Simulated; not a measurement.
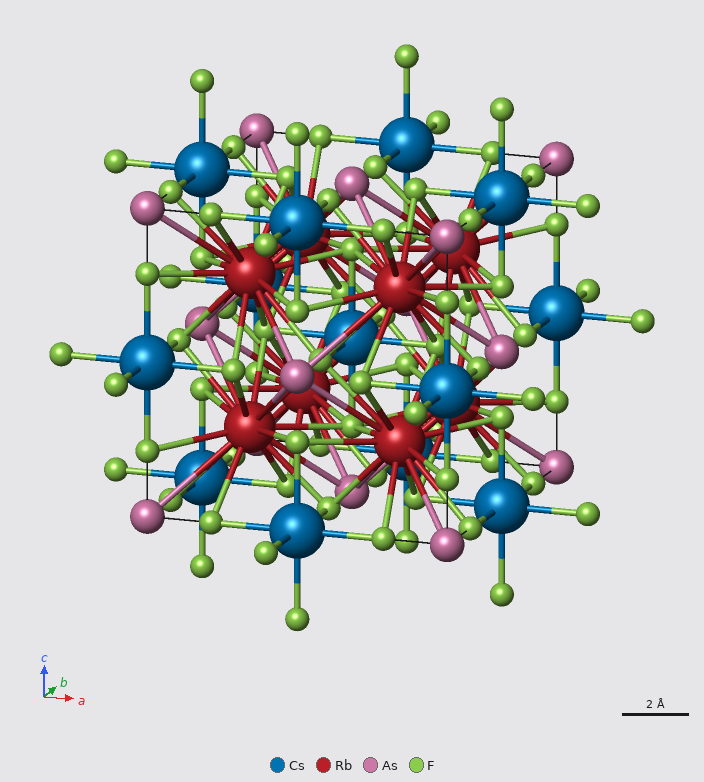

Fig. 1: The structure (ball-and-stick view of the cell 4 times as large as that of the calculation, set on its symmetry axes, seen slightly off an axis; bonded neighbours outside the cell are drawn too). An atom can appear more than once, as a periodic image.

**Single-point calculation of CsRb2AsF6**

The run: single-point calculation of CsRb2AsF6 (Fm-3m, 10 atoms in the cell). Method and program: DFT PBEsol, scalar-relativistic, plane waves, PAW, no spin polarisation.

The structure derives from a Materials Project entry. Figures and captions count atoms from 1; the log counts them from 0 in places.

## Input
```yaml
crystal:
  lattice:
    - [0.0, 4.87263, 4.87263]
    - [4.87263, 0.0, 4.87263]
    - [4.87263, 4.87263, 0.0]
  atoms:
    - { symbol: Cs, position: [0.5, 0.5, 0.5] }
    - { symbol: Rb, position: [0.75, 0.75, 0.75] }
    - { symbol: Rb, position: [0.25, 0.25, 0.25] }
    - { symbol: As, position: [0.0, 0.0, 0.0] }
    - { symbol: F, position: [0.787334, 0.212666, 0.212666] }
    - { symbol: F, position: [0.212666, 0.212666, 0.787334] }
    - { symbol: F, position: [0.212666, 0.787334, 0.787334] }
    - { symbol: F, position: [0.212666, 0.787334, 0.212666] }
    - { symbol: F, position: [0.787334, 0.212666, 0.787334] }
    - { symbol: F, position: [0.787334, 0.787334, 0.212666] }
basis:
  ecutwfc: 420
  fft_grid_basis: typed
kpoints:
  mp_grid: { grid: [6, 6, 6] }
hamiltonian:
  xc: pbesol
  pseudopotentials: { kind: paw }
scf:
  occupations: { method: gaussian, width: 0.05 }
output:
  forces: true
  stress: true
  eigenvalues: true
  bader: true
  write_density: true
  volumetric_format: npy
```

Launched with:
```bash
dft run input.yaml --threads 2 --pin off --max-ram 4096MiB --backend cpu --events-out ev --progress --plain --runs-dir out
```

## Log
```
Engine: dft, aarch64-unknown-linux-gnu
Pseudopotentials: kind: paw
Pseudopotential: Cs, paw, valence charge 9, recommended cutoff 420 eV (normal), Cs.paw
Pseudopotential: Rb, paw, valence charge 9, recommended cutoff 420 eV (normal), Rb.paw
Pseudopotential: As, paw, valence charge 15, recommended cutoff 420 eV (normal), As.paw
Pseudopotential: F, paw, valence charge 7, recommended cutoff 420 eV (normal), F.paw
Functional definition: PBEsol
  exchange = pbesol_x
  correlation = pbesol_c
Crystal: 10 atoms, lattice volume = 231.377 Å³
Basis set: ecut = 420 eV, 4573 PW (Γ), exchange–correlation on 96×96×96 points (8 copies of the dense FFT grid, shifted against one another)
Bands: 52, of which v1, the nominal top of the filled ones, is band 42 counted from 1 (41 counted from 0)
Symmetry: 48 space group operations
Space group: Fm-3m (ITA 225), of the structure as read, at distance tolerance 6.1e-5 Å
k-points: 16 of 216
Non-local potential: Cs, projectors of the file, l = 0: 3, l = 1: 2, l = 2: 2, l = 3: 2
Non-local potential: Rb, projectors of the file, l = 0: 3, l = 1: 2, l = 2: 2
Non-local potential: As, projectors of the file, l = 0: 2, l = 1: 2, l = 2: 3, l = 3: 1
Non-local potential: F, projectors of the file, l = 0: 2, l = 1: 2, l = 2: 1
PAW form: soft (Blöchl's): semilocal exchange-correlation on the pseudo side does not see the compensation charge
PAW frozen core: Cs, regenerated for the run's functional, and the local potential with it (the file was generated under x = pbe(κ = 0.804, μ = 0.2195149727645171), c = pbe(β = 0.06672455060314922))
PAW frozen core: Rb, regenerated for the run's functional, and the local potential with it (the file was generated under x = pbe(κ = 0.804, μ = 0.2195149727645171), c = pbe(β = 0.06672455060314922))
PAW frozen core: As, regenerated for the run's functional, and the local potential with it (the file was generated under x = pbe(κ = 0.804, μ = 0.2195149727645171), c = pbe(β = 0.06672455060314922))
PAW frozen core: F, regenerated for the run's functional, and the local potential with it (the file was generated under x = pbe(κ = 0.804, μ = 0.2195149727645171), c = pbe(β = 0.06672455060314922))
PAW one-centre angular grid: Cs, 194 points (default); XC on 64 Gauss nodes
PAW one-centre angular grid: Rb, 110 points (default); XC on 64 Gauss nodes
PAW one-centre angular grid: As, 590 points (default); XC on 64 Gauss nodes
PAW one-centre angular grid: F, 110 points (default); XC on 64 Gauss nodes
Initial density: superposition of atomic densities (neutral atoms: chi_scale 0, normalization atom), corrected by the library's trained network
Initial wavefunctions: pseudopotential atomic-orbital guess
Functional: x = pbesol(κ = 0.804, μ = 0.12345679012345678), c = pbesol(β = 0.046)
SCF iter   1: F=—  HF=-21643.111712 eV  |F-HF|=—  |Δ(HF+E_count)|=         —  Δρ=1.07e-2  dr2=1.77e-1  ethr=1.77e-3  ⟨swp⟩=7.9  Hψ=3787  notcnv=0  defer=3
preconditioner: auto → Resta (q_TF=auto, 2.304 Å⁻¹)  ε∞=3.0  [insulator: Δε(μ)=3.545 eV  Ē_g=14.281 eV  σ=0.050 eV  W_gap=1.00  n_scr=58 (ndim 8)  ℏωp=20.4 eV  f_vac=0.186  D(μ)=0.00/eV (n_scr^D=0)  ε∞_Penn≈3.0]
SCF iter   2: F=—  HF=-21643.067132 eV  |F-HF|=—  |Δ(HF+E_count)|=   4.46e-2  Δρ=3.20e-3  dr2=1.17e-2  ethr=2.11e-4  ⟨swp⟩=2.2  Hψ=1602  notcnv=0  defer=81
SCF iter   3: F=—  HF=-21643.064641 eV  |F-HF|=—  |Δ(HF+E_count)|=   2.49e-3  Δρ=6.72e-4  dr2=9.27e-4  ethr=1.39e-5  ⟨swp⟩=2.0  Hψ=1304  notcnv=0  defer=66
automatic band count: iteration 3 solves 51 bands in place of 52: the levels show a gap, and the empty bands left out lie too high to hold charge; the band table lists the bands solved (type scf.n_extra_bands for more)
SCF iter   4: F=—  HF=-21643.065124 eV  |F-HF|=—  |Δ(HF+E_count)|=   4.83e-4  Δρ=1.69e-4  dr2=7.31e-5  ethr=1.10e-6  ⟨swp⟩=2.9  Hψ=1438  notcnv=0  defer=66
SCF iter   5: F=—  HF=-21643.065031 eV  |F-HF|=—  |Δ(HF+E_count)|=   9.22e-5  Δρ=4.58e-5  dr2=6.05e-6  ethr=8.70e-8  ⟨swp⟩=2.0  Hψ=1422  notcnv=0  defer=66
SCF iter   6: F=—  HF=-21643.065043 eV  |F-HF|=—  |Δ(HF+E_count)|=   1.12e-5  Δρ=1.15e-5  dr2=3.12e-7  ethr=7.20e-9  ⟨swp⟩=2.0  Hψ=1213  notcnv=0  defer=66
SCF iter   7: F=-21643.065043 eV  HF=-21643.065043 eV  |F-HF|=6.47e-9  |Δ(HF+E_count)|=   1.86e-7  Δρ=3.32e-6  dr2=2.17e-8  ethr=1.19e-10  ⟨swp⟩=10.1  Hψ=3801  notcnv=0
SCF 1 converged in 7 iterations: F = -21643.065043 eV  dr2 = 2.17e-8
  greatest PAW one-centre occupation: 1.000 electrons in one spin orbital (limit 2), on the As atom at site 3 (counted from 0), in its partial waves of l = 2
SCF converged after 7 iterations
Free energy (F): -21643.065043 eV
Harris-Foulkes:  -21643.065043 eV  (|F-HF|=6.47e-9)
Internal energy: -21643.065043 eV  (E = F + TS)
E sigma→0 (E₀):  -21643.065043 eV
Fermi energy:    5.046204 eV
--- Per-component energies (eV) ---
  E_band       = -792.931070
  E_kinetic    = 1860.826390
  E_local      = -8657.177637  (includes V_loc(G=0)·N_el)
  E_nonlocal   = 153.612461
  E_hartree    = 3596.074927
  E_xc         = -982.410228
  E_vxc        = -1086.744782  (∫ρ·V_xc dr)
  E_paw        = -13072.441041  (= ΣΔE_a)
  E_vpaw       = -255.602688  (= ΣTr[D̂ρ^β])
  E_aug_tail   = 0.012117  (compensation charges beyond the density's cutoff)
  E_ewald      = -4543.174617
  E_core_change = 1.612586  (= ΣΔE_core)
  E_smearing   = -0.000000  (= −TS)
  E_closure    = -0.000000  (closes the sum)
  Σ components = -21643.065043   (vs F -21643.065043, Δ=0.00e0)
--- Forces (eV/Å), atoms counted from 1 ---
  atom   1  Cs     0.00000000    -0.00000000     0.00000000
  atom   2  Rb     0.00000000     0.00000000    -0.00000000
  atom   3  Rb     0.00000000     0.00000000    -0.00000000
  atom   4  As    -0.00000000     0.00000000     0.00000000
  atom   5  F     -0.14349887    -0.00000000    -0.00000000
  atom   6  F      0.00000000     0.00000000    -0.14349887
  atom   7  F      0.14349887     0.00000000     0.00000000
  atom   8  F      0.00000000    -0.14349887    -0.00000000
  atom   9  F     -0.00000000     0.14349887    -0.00000000
  atom  10  F     -0.00000000     0.00000000     0.14349887
  max |Σ_I F_I| component: 2.78e-17 eV/Å
--- Stress (GPa, compression-positive) ---
       -1.678503      -0.000000       0.000000
        0.000000      -1.678503       0.000000
        0.000000       0.000000      -1.678503
  P = ⅓ Tr σ = -1.6785 GPa (-16.785 kbar)
--- Band table (eV; the first three rows and the last of 16) ---
  k-point 0: bands = ["-32.6351", "-32.6351", "-32.6263", "-32.6263", "-32.6263", "-22.9866", "-22.9787", "-18.9369", "-18.4817", "-18.4817", "-18.4817", "-18.2944", "-18.2944", "-16.3818", "-7.0899", "-7.0899", "-7.0899", "-7.0368", "-7.0368", "-7.0368", "-6.6792", "-3.7992", "-3.7992", "-3.7992", "-1.2849", "-1.2849", "-1.2849", "-0.4095", "-0.4095", "-0.4090", "-0.4090", "-0.4090", "0.2898", "0.2898", "0.2898", "0.2905", "0.2905", "0.2905", "0.6573", "0.6573", "0.6573", "2.7493", "6.8920", "8.1673", "8.1673", "8.1673", "9.0850", "9.0850", "9.6007", "9.6007", "9.6007"]
  k-point 1: bands = ["-32.6351", "-32.6351", "-32.6263", "-32.6263", "-32.6263", "-22.9859", "-22.9791", "-18.9260", "-18.4981", "-18.4797", "-18.4797", "-18.2966", "-18.2966", "-16.3757", "-7.0850", "-7.0850", "-7.0820", "-7.0387", "-7.0387", "-7.0327", "-6.7089", "-3.7577", "-3.7577", "-3.6922", "-1.5058", "-1.5058", "-1.4288", "-0.4008", "-0.3940", "-0.3940", "-0.2101", "-0.2101", "0.2273", "0.2618", "0.2618", "0.2897", "0.2897", "0.3004", "0.6462", "0.6507", "0.6507", "2.8693", "6.9959", "8.1107", "8.1107", "8.2055", "9.2412", "9.2412", "9.3926", "9.6106", "9.6106"]
  k-point 2: bands = ["-32.6351", "-32.6351", "-32.6263", "-32.6263", "-32.6263", "-22.9843", "-22.9803", "-18.9014", "-18.5336", "-18.4756", "-18.4756", "-18.3012", "-18.3012", "-16.3636", "-7.0725", "-7.0725", "-7.0618", "-7.0451", "-7.0451", "-7.0289", "-6.7660", "-3.6638", "-3.6638", "-3.4390", "-1.8356", "-1.8356", "-1.7533", "-0.3827", "-0.3599", "-0.3599", "0.0663", "0.0663", "0.1112", "0.2023", "0.2023", "0.2834", "0.2834", "0.3232", "0.6214", "0.6399", "0.6399", "3.0932", "7.2340", "8.0248", "8.0248", "8.3457", "9.0399", "9.4554", "9.4554", "9.7749", "9.7749"]
  k-point 15: bands = ["-32.6351", "-32.6351", "-32.6263", "-32.6263", "-32.6263", "-22.9827", "-22.9814", "-18.8842", "-18.5049", "-18.4828", "-18.4822", "-18.3510", "-18.2980", "-16.3496", "-7.0800", "-7.0705", "-7.0679", "-7.0359", "-7.0170", "-7.0111", "-6.7282", "-3.7652", "-3.7545", "-3.5759", "-1.8382", "-1.5201", "-1.4523", "-0.4645", "-0.3652", "-0.3367", "-0.2909", "-0.1094", "0.2205", "0.2310", "0.2358", "0.3313", "0.3391", "0.3522", "0.5024", "0.5771", "0.6383", "2.8852", "7.9345", "8.0577", "8.1854", "8.6877", "8.9451", "9.4323", "9.7457", "9.7864", "9.9856"]
--- Bader charges: 10 sites ---
  site symbol  charge [e]  shift [e]
     0     Cs      0.8915     0.0000
     1     Rb      0.9254     0.0000
     2     Rb      0.9254     0.0000
     3     As      1.9336     0.0017
     4      F     -0.7793     0.0003
     5      F     -0.7793     0.0003
     6      F     -0.7793     0.0003
     7      F     -0.7793     0.0003
     8      F     -0.7793     0.0003
     9      F     -0.7793     0.0003
  estimated error of the sums over rays = 1.7e-4 e
```

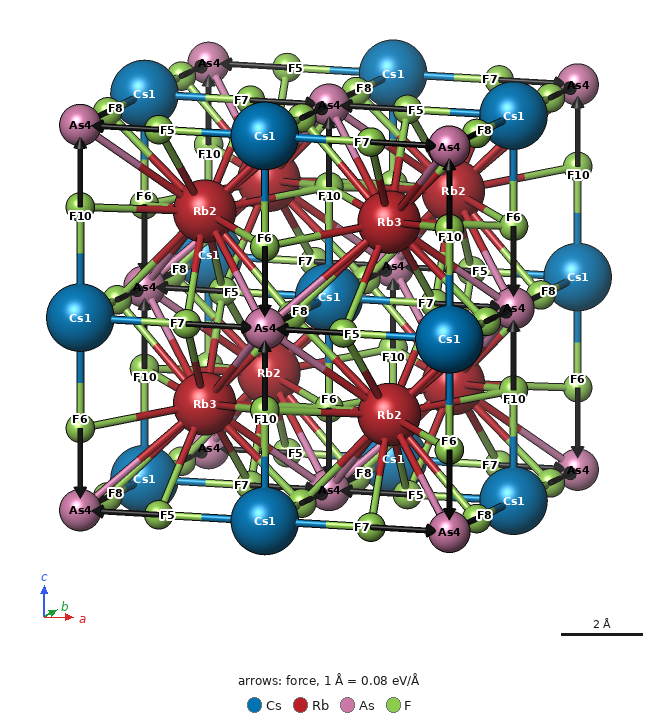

Fig. 2: Forces on the atoms as black arrows (ball-and-stick view of the cell 4 times as large as that of the calculation, set on its symmetry axes, seen slightly off an axis; atoms are numbered from 1 in the order of the input). The largest act on all 6 F atoms (0.14 eV/Å). The geometry is not a stationary point of this energy.

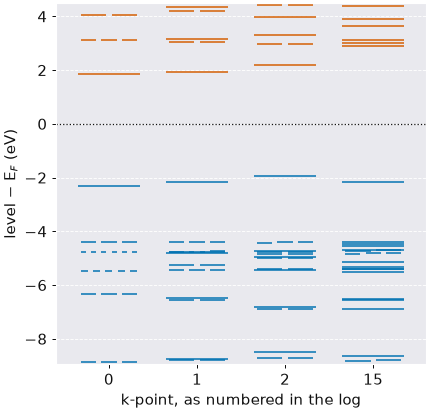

Fig. 3: Kohn–Sham levels near the Fermi level (dotted) at the few k-points that the log prints; levels within 0.02 eV of each other stand side by side. Among these points the highest filled and lowest empty levels are 3.80 eV apart; the gap on the full mesh, 3.69 eV, has an edge at a point that isn't printed.

## Results in brief

| quantity | value |
| --- | --- |
| outcome | converged |
| space group (tolerance 0.01 Å) | Fm-3m (225) |
| electrons treated | 84 |
| free energy | −21643.0650 eV |
| Fermi energy | 5.046 eV |
| gap on the k-point mesh | 3.69 eV |
| pressure | −1.68 GPa |
| largest force (length of the vector) | 0.143 eV/Å |
| hardware | 2 threads of Arm Neoverse N1, 98 GiB of memory available, shared host |
| wall time | 50 s (CPU time 98 s) |
| peak memory | 0.59 GiB |
